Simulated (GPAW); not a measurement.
# Monolayer HfSeS: surface electronic structure, part 4 of 5

How far below the vacuum do the levels of monolayer HfSeS lie, and where along the normal do they sit? Spin–orbit coupling is left out of the bands unless a step names it.

GPAW 26.7.0; DFT, LDA, PAW datasets of GPAW, plane waves, scalar-relativistic.

So far, gap on the k-mesh (eV): step 2 (the crystal that the slab is cut from) 0.660.

## (5) Core levels by total-energy differences

System of this step: HfSeS. The cell holds 12 atoms: 4 Se, 4 Hf and 4 S. Cell: a = 7.404 Å, b = 7.404 Å, c = 17.972 Å, α = 90.0°, β = 90.0°, γ = 120.0°. It derives from HfSeS. How the cell was made: sheets cut from a layered crystal; 1 sheet. Regions: L1, 4 atoms (4 Se); L2, 4 atoms (4 Hf); L3, 4 atoms (4 S). Vacuum lies along c.

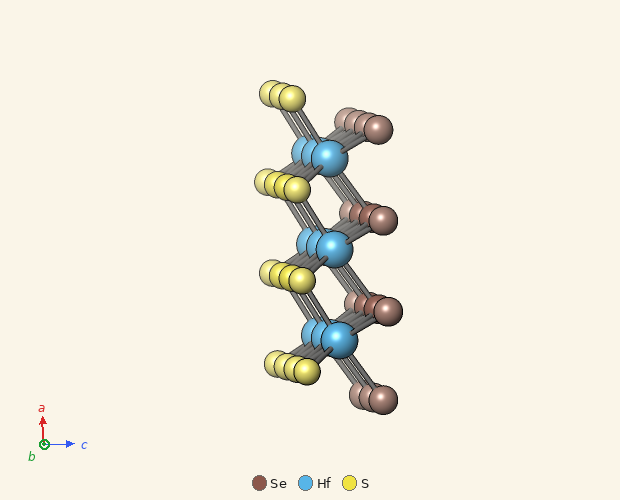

The cell of this step (selenium brown, hafnium blue, sulfur yellow). Some periodic images of atoms are drawn too.

One site of each element is chosen, so the run gives levels and no shifts between sites. Each chosen atom gets a core hole in a self-consistent pass of its own, in a cell repeated 2×2×1 to part the hole from its images.

run.py reads:

```python
import json
import numpy as np
from ase import Atoms
from ase.parallel import paropen
from gpaw import GPAW, PW, FermiDirac, Mixer, MixerDif, setup_paths

setup_paths.insert(0, '.')
atoms = Atoms(['Se', 'Se', 'Se', 'Se', 'Hf', 'Hf', 'Hf', 'Hf', 'S', 'S', 'S', 'S'],
              cell=[[7.404082, 0.0, 0.0], [-3.70204, 6.412122, 0.0], [0.0, 0.0, 17.972498]],
              scaled_positions=[[0.166667, 0.333333, 0.581235], [0.166667, 0.833333, 0.581235], [0.666667, 0.333333, 0.581235], [0.666667, 0.833333, 0.581235], [-0.0, -0.0, 0.49356], [-0.0, 0.5, 0.49356], [0.5, -0.0, 0.49356], [0.5, 0.5, 0.49356], [0.333333, 0.166667, 0.418967], [0.333333, 0.666667, 0.418967], [0.833333, 0.166667, 0.418967], [0.833333, 0.666667, 0.418967]],
              pbc=(True, True, False))
params = dict(mode=PW(420),
              xc='LDA',
              kpts={'size': (3, 3, 1), 'gamma': True},
              occupations=FermiDirac(0.02),
              nbands=-8,
              maxiter=200,
              txt='gs.txt',
              mixer=Mixer(0.05, 8, 80),
              poissonsolver={'dipolelayer': 'xy'})
atoms.calc = calc = GPAW(**params)
atoms.get_potential_energy()
ef = calc.get_fermi_level()
nk, ns = len(calc.get_ibz_k_points()), calc.get_number_of_spins()
out = dict(free=atoms.get_potential_energy(force_consistent=True), ef=ef, nel=calc.get_number_of_electrons(), cell=atoms.cell[:], frac=atoms.get_scaled_positions(wrap=False),
           eig=[[calc.get_eigenvalues(k, s) for k in range(nk)] for s in range(ns)], forces=atoms.get_forces(apply_constraint=False))
out['v'] = calc.get_electrostatic_potential().mean(axis=(0, 1))
out['site_potential'] = calc.get_atomic_electrostatic_potentials()
e0 = out['free'] + calc.get_reference_energy()
out['levels'] = {}
for i in [0, 4, 8]:
    hole = atoms.copy()
    hole.calc = GPAW(**{**params, 'charge': -1, 'txt': f'hole{i}.txt', 'setups': {**params.get('setups', {}), i: 'hole' + params.get('setups', {}).get(atoms[i].symbol, '')}})
    out['levels'][i] = hole.get_potential_energy(force_consistent=True) + hole.calc.get_reference_energy() - e0
    with paropen('out.json', 'w') as f:
        json.dump(out, f, default=lambda a: a.tolist())
```

Launch:

```console
> gpaw-setup -f LDA Se > setup.log
> gpaw-setup -f LDA Hf > setup.log
> gpaw-setup -f LDA S > setup.log
> gpaw-setup -f LDA --core-hole=3d,1.0 --name=hole Se > setup.log
> gpaw-setup -f LDA --core-hole=2p,1.0 --name=hole S > setup.log
> gpaw-setup -f LDA --core-hole=4f,1.0 --name=hole Hf > setup.log
> OMP_NUM_THREADS=1 mpirun -n 4 gpaw python run.py > run.log
```

Log:

```text
__  _  _
 | _ |_)|_||  |
 |__||  | ||/\| - 26.7.0

units:  Angstrom and eV
cores:  4
OpenMP: True

Versions:

Paths:

Git-hashes:

OMP_NUM_THREADS: 1

Environment variables:
  GPAW_CPUPY:          False
  GPAW_DEBUG:          False
  GPAW_MPI_BACKEND:    cgpaw
  GPAW_MPI_OPTIONS:    None
  GPAW_NO_C_EXTENSION: False
  GPAW_NO_GPU_MPI:     False
  GPAW_TRACE:          False
  GPAW_USE_GPUS:       False

Input parameters:
  mode=PW(ecut=420.0),
  kpts=MonkhorstPack(size=(3, 3, 1), gamma=True),
  maxiter=200,
  mixer=Pulay(name='pulay', nmaxold=8, beta=0.05, weight=80, sigma=0.015, g_ss=None),
  nbands=-8,
  occupations=Occupations(name='fermi-dirac', width=0.02, fixmagmom=False),
  poissonsolver=PoissonSolver(dipolelayer='xy'),
  xc=XC(name='LDA')

Diagonalizing LCAO Hamiltonian
Converting LCAO to pw mode

           Se       Se

             Se       Se
         Hf       Hf
              S         S
            Hf       Hf
                 S        S

Atoms  # Å, Bohr magnetons
|    | symbol |         x |        y |         z |    initial magnetic moments |
|----|--------|-----------|----------|-----------|-----------------------------|
|  0 |     Se |  0.000004 | 2.137372 | 10.446245 | ( 0.0000,  0.0000,  0.0000) |
|  1 |     Se | -1.851016 | 5.343433 | 10.446245 | ( 0.0000,  0.0000,  0.0000) |
|  2 |     Se |  3.702045 | 2.137372 | 10.446245 | ( 0.0000,  0.0000,  0.0000) |
|  3 |     Se |  1.851025 | 5.343433 | 10.446245 | ( 0.0000,  0.0000,  0.0000) |
|  4 |     Hf |  0.000000 | 0.000000 |  8.870506 | ( 0.0000,  0.0000,  0.0000) |
|  5 |     Hf | -1.851020 | 3.206061 |  8.870506 | ( 0.0000,  0.0000,  0.0000) |
|  6 |     Hf |  3.702041 | 0.000000 |  8.870506 | ( 0.0000,  0.0000,  0.0000) |
|  7 |     Hf |  1.851021 | 3.206061 |  8.870506 | ( 0.0000,  0.0000,  0.0000) |
|  8 |      S |  1.851017 | 1.068689 |  7.529884 | ( 0.0000,  0.0000,  0.0000) |
|  9 |      S | -0.000003 | 4.274750 |  7.529884 | ( 0.0000,  0.0000,  0.0000) |
| 10 |      S |  5.553058 | 1.068689 |  7.529884 | ( 0.0000,  0.0000,  0.0000) |
| 11 |      S |  3.702038 | 4.274750 |  7.529884 | ( 0.0000,  0.0000,  0.0000) |

Unit cell  # Å
| periodic |         x |        y |         z |   lengths |     angles |
|----------|-----------|----------|-----------|-----------|------------|
|      yes |  7.404082 | 0.000000 |  0.000000 |  7.404082 |  90.000000 |
|      yes | -3.702040 | 6.412122 |  0.000000 |  7.404081 |  90.000000 |
|       no |  0.000000 | 0.000000 | 17.972498 | 17.972498 | 119.999998 |

Number of symmetries: 1
Symmetry operations  # r_c * U_cc + t_c -> r_c
|   | kind |            matrix            |
|---|------|------------------------------|
| 0 |  E   |  1, 0, 0,  0, 1, 0,  0, 0, 1 |

BZ-sampling:
  Number of BZ points: 9
  Number of IBZ points: 5

  Monkhorst-Pack size: [3, 3, 1]
  Monkhorst-Pack shift: [0, 0, 0]

K-points  # in reciprocal-cell coordinates
|   |                                coordinates |     weight |
|---|--------------------------------------------|------------|
| 0 | (  0.00000000,   0.00000000,   0.00000000) | 0.11111111 |
| 1 | (  0.00000000,   0.33333333,   0.00000000) | 0.22222222 |
| 2 | (  0.33333333,  -0.33333333,   0.00000000) | 0.22222222 |
| 3 | (  0.33333333,   0.00000000,   0.00000000) | 0.22222222 |
| 4 | (  0.33333333,   0.33333333,   0.00000000) | 0.22222222 |

Plane wave coefficients: 16717
Cutoff: 420.0 eV

Spin-components: 1 (collinear spins)
Bands:           56
Projectors:      64
Spin-degeneracy: 2
Datatype:        complex128

  Storage: CPU
  Wave functions: 74_892_160 bytes (18_723_040 per core)
  Projectors: 49_482_320 bytes (12_370_580 per core)

Parallelization:
  kpt:    2
  domain: 2
  band:   1

Density:
  Valence electrons: 96.0
  Components: 1
  Grid points: [35 35 90]
  Charge: 0.0  # |e|

Potential:
  Grid points: [35 35 90]

species:
  Se:
    name:    Selenium
    Z:       34.0
    valence: 6
    core:    28
    charge:  0.0  # [|e|]
    compensation charges:
      type: gauss
      rc: 0.27  # [Å]
      lmax: 2
    cutoffs:
      filter: 1.77  # [Å]
      core: 2.67  # [Å]
    projectors
    | kind |    occ | energy [eV] | rcut [Å] |
    |------|--------|-------------|----------|
    |   4s |  2.000 |     -17.472 |    0.847 |
    |   4p |  4.000 |      -6.656 |    1.005 |
    |    s |        |       9.739 |    0.847 |
    |    p |        |      20.555 |    1.005 |
    |    d |        |       0.000 |    0.847 |

    Using partial waves for Se as LCAO basis

  Hf:
    name:    Hafnium
    Z:       72.0
    valence: 12
    core:    60
    charge:  0.0  # [|e|]
    compensation charges:
      type: gauss
      rc: 0.41  # [Å]
      lmax: 2
    cutoffs:
      filter: 2.36  # [Å]
      core: 4.02  # [Å]
    projectors
    | kind |    occ | energy [eV] | rcut [Å] |
    |------|--------|-------------|----------|
    |   5s |  2.000 |     -66.988 |    1.397 |
    |   6s |  2.000 |      -5.250 |    1.397 |
    |   5p |  6.000 |     -35.740 |    1.307 |
    |   6p |  0.000 |      -1.470 |    1.307 |
    |   5d |  2.000 |      -2.880 |    1.334 |
    |    d |        |      24.331 |    1.334 |

    Using partial waves for Hf as LCAO basis

  S:
    name:    Sulfur
    Z:       16.0
    valence: 6
    core:    10
    charge:  0.0  # [|e|]
    compensation charges:
      type: gauss
      rc: 0.24  # [Å]
      lmax: 2
    cutoffs:
      filter: 1.77  # [Å]
      core: 1.66  # [Å]
    projectors
    | kind |    occ | energy [eV] | rcut [Å] |
    |------|--------|-------------|----------|
    |   3s |  2.000 |     -17.278 |    0.974 |
    |   3p |  4.000 |      -7.106 |    0.979 |
    |    s |        |       9.933 |    0.974 |
    |    p |        |      20.105 |    0.979 |
    |    d |        |       0.000 |    0.900 |

    Using partial waves for S as LCAO basis

Reference energy: -1945932.344265  # eV

eigensolver:
  PPCG
  Converge bands: occupied
  niter=2

density mixing:
  Pulay-Mixer
  Linear mixing parameters: 0.05
  Old densities: 8
  Fourier metric: weight=80, sigma=0.015

occupation numbers:
  Fermi-Dirac:
    width: 0.0200  # eV

<gpaw.new.pw.poisson.DipoleLayerPWPoissonSolver object at 0x5a0b7f7391f0>
xc functional:
  name: None

Initialization done in: 2.267 s

convergence criteria:
- Maximum [total energy] change in last 3 cyles: 0.0005 eV / valence electron
- Maximum integral of absolute [dens]ity change: 0.0001 electrons / valence electron
- Maximum integral of absolute [eigenst]ate change: 4e-08 eV^2 / valence electron
maximum number of iterations: 200

SCF iterations
|iter     |     time |      energy | eigst |  dens |
|---------|----------|-------------|-------|-------|
|iter:   1|       0s |  -88.123349 | +0.02 |       |
|iter:   2|       4s |  -87.578401 | -1.14 | -1.03 |
|iter:   3|       7s |  -85.864743 | -0.81 | -1.09 |
|iter:   4|      11s |  -85.504603 | -1.01 | -1.32 |
|iter:   5|      14s |  -85.391588 | -1.93 | -1.48 |
|iter:   6|      17s |  -85.476078 | -1.62 | -1.62 |
|iter:   7|      21s |  -85.398721 | -2.46 | -1.84 |
|iter:   8|      24s |  -85.480756 | -2.56 | -1.98 |
|iter:   9|      28s |  -85.375353 | -2.05 | -1.89 |
|iter:  10|      31s |  -85.370066 | -3.07 | -2.46 |
|iter:  11|      34s |  -85.370681c| -3.78 | -3.02 |
|iter:  12|      38s |  -85.370317c| -3.70 | -2.92 |
|iter:  13|      41s |  -85.369993c| -4.39 | -3.22 |
|iter:  14|      45s |  -85.370015c| -5.67 | -3.62 |
|iter:  15|      48s |  -85.369999c| -5.92 | -3.58 |
|iter:  16|      51s |  -85.370006c| -5.50 | -3.64 |
|iter:  17|      55s |  -85.370006c| -5.13 | -3.66 |
|iter:  18|      58s |  -85.370005c| -6.49 | -3.83 |
|iter:  19|      62s |  -85.370009c| -6.97 | -3.87 |
|iter:  20|      65s |  -85.370015c| -6.02 | -3.83 |
|iter:  21|      69s |  -85.369991c| -5.56 | -3.74 |
|iter:  22|      72s |  -85.369991c| -6.97 | -3.99 |
|iter:  23|      75s |  -85.369990c| -6.93 | -4.00c|
|iter:  24|      79s |  -85.369989c| -7.23 | -4.06c|
|iter:  25|      82s |  -85.369989c| -7.24 | -4.11c|
|iter:  26|      86s |  -85.369988c| -7.59c| -4.16c|

Converged in 26 steps
SCF loop duration: 88.605 s (3.408 s/step)
Energy contributions relative to reference atoms: (reference = -1945932.344265)

Energy contributions:
  Kinetic:          87.737522
  Coulomb:         -95.515275
  Zero:             -1.747670
  External:          0.000000
  Xc:              -75.844566
  Entropy:          -0.000000
  Spinorbit:         0.000000
  ----------------------------
  Free energy:     -85.369988
  Extrapolated:    -85.369988

dipole moment: (-28.911943, -45.599353, -0.026568)  # |e|*Ang

Fermi level: -1.793
Eigenvalues  # (at kpt = [0.000, 0.000, 0.000])
| band index |      eig [eV] | occ [0-2] |
|------------|---------------|-----------|
|          0 |       -64.389 |     2.000 |
|        ... |               |           |
|         40 |        -3.722 |     2.000 |
|         41 |        -3.722 |     2.000 |
|         42 |        -3.384 |     2.000 |
|         43 |        -3.384 |     2.000 |
|         44 |        -3.384 |     2.000 |
|         45 |        -3.334 |     2.000 |
|         46 |        -2.207 |     2.000 |
|         47 |        -2.207 |     2.000 |
|         48 |        -1.373 |     0.000 |
|         49 |        -1.373 |     0.000 |
|         50 |        -1.373 |     0.000 |
|         51 |        -0.724 |     0.000 |
|         52 |        -0.724 |     0.000 |
|         53 |         0.058 |     0.000 |
|         54 |         1.139 |     0.000 |
|         55 |         1.139 |     0.000 |

Gap: 0.834 eV
Transition (v -> c):
  (s=0, k=0, n=47, [0.00, 0.00, 0.00]) -> (s=0, k=0, n=48, [0.00, 0.00, 0.00])
No difference between direct/indirect transitions
vacuum-level: 3.813  # V
Workfunctions: 5.656, 5.555 eV (top, bottom)

Forces  # eV/Ang
|        x |        y |        z |
|----------|----------|----------|
| -0.00004 |  0.00011 | -0.01416 |  # Se   0
|  0.00008 | -0.00004 | -0.01405 |  # Se   1
| -0.00000 |  0.00001 | -0.01411 |  # Se   2
| -0.00011 |  0.00001 | -0.01416 |  # Se   3
|  0.00000 | -0.00001 |  0.01836 |  # Hf   4
|  0.00001 | -0.00001 |  0.01834 |  # Hf   5
|  0.00001 | -0.00001 |  0.01834 |  # Hf   6
| -0.00001 | -0.00000 |  0.01837 |  # Hf   7
|  0.00016 | -0.00003 | -0.01202 |  # S    8
|  0.00015 | -0.00009 | -0.01177 |  # S    9
|  0.00008 | -0.00006 | -0.01197 |  # S   10
|  0.00010 | -0.00013 | -0.01202 |  # S   11

Force computation time: 0.658  # s

timing:  # [seconds]
  Total:  318.927  # ━━━━━━━━━━━━━━━━━━━━━━━━━━━━━━━━━━━━━━━━━━━━━━━━━━━━━━━━
  Init:     1.843  # ╸
  SCF:     88.605  # ━━━━━━━━━━━━━━━╸
  Forces:   0.658  #

Max RSS: 629.449  # MiB
```

Wall time 5.3 min (4 MPI ranks of Arm Neoverse V1, shared host).

Numbers from this step:

```yaml
free_energy: -85.3700 eV
fermi_energy: -1.793 eV
gap_on_the_k_mesh: 0.8343 eV
ionisation_potential_upper_face: 6.070 eV
upper_vacuum_level_less_the_lowest_empty_level_kohn_sham_affinity: 5.236 eV
ionisation_potential_lower_face: 5.969 eV
```

Each level is the free energy with the hole less that without it. The electron stays in the lowest empty state, so these are excitation energies, not binding energies. The hole's nearest image is 7.4 Å away, and the holes carry no spin, so absolute levels are rough.

```tsv
atom	region	shell	level (eV)	shift (eV)	j lines (eV)	doubts
Se1	layer 1	3d	54.11	-	-	-
Hf5	layer 2	4f	17.03	-	-	-
S9	layer 3	2p	162.55	-	-	-
```

Levels of p, d and f shells are means over their two j lines, weighted by degeneracy; the splitting comes from the atom's own solve. 

(Part 4 of 5 ends here.)

[Logs are printed without paths, hosts, clocks, repeated set-up lines and the standing remarks that a program may print on its own settings, such as how far it seeks lower states.]

[Hosts, paths, dates, database ids (printed as entryN), source tags and the programs' standing remarks are cut or masked in the printed files.]

[Maps of the electrostatic potential energy from the unnamed code leave out the sawtooth potential of an applied field or a dipole correction, so their vacuum need not be flat; work functions include it.]
